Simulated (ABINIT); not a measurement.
# Electron bands of MgS

Niningerite (MgS) in the cubic space group Fm3̄m; a = 5.203 Å. The bands below were calculated in ABINIT with the LDA functional (a plane-wave cutoff of 1034 eV). Dots are the computed points. Zero is the top of the valence band.

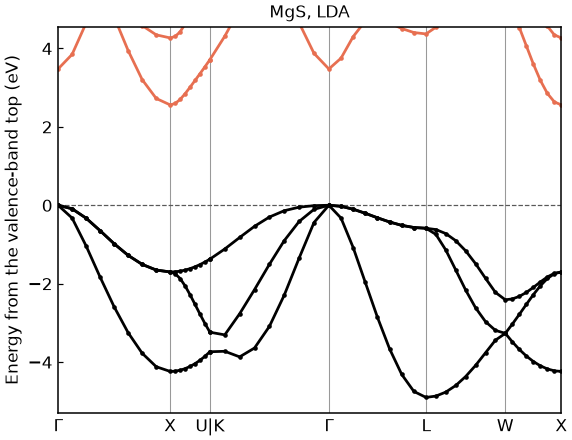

Along this path the valence-band top lies at Γ and the conduction-band bottom at X. That makes an indirect gap of 2.56 eV. Vertical transitions start at 3.48 eV, at Γ. The top valence bands (3 of them) reach down to −4.9 eV. Gaps from LDA tend to fall short of measured ones, often by a third or more.

| point | highest filled (eV) | lowest empty (eV) | difference (eV) |
| --- | --- | --- | --- |
| Γ | 0.00 | 3.48 | 3.48 |
| X | −1.70 | 2.56 | 4.26 |
| U | −1.37 | 3.71 | 5.09 |
| K | −1.37 | 3.71 | 5.09 |
| L | −0.59 | 4.37 | 4.96 |
| W | −2.41 | 5.08 | 7.49 |

Some of these levels lie outside the frame of the plot.

Wall times in the study that this comes from, which may hold more runs than are used here (ABINIT, LDA, MgS, 2 atoms, cutoff 38 Ha), all on 1 thread of Arm Neoverse V1, shared host:

| run | k-mesh | wall time |
| --- | --- | --- |
| SCF | 6×6×6 | 15 s |
| bands | – | 24 s |

Each time is that of one step. Some steps read the files of earlier runs, which need not all be listed here.
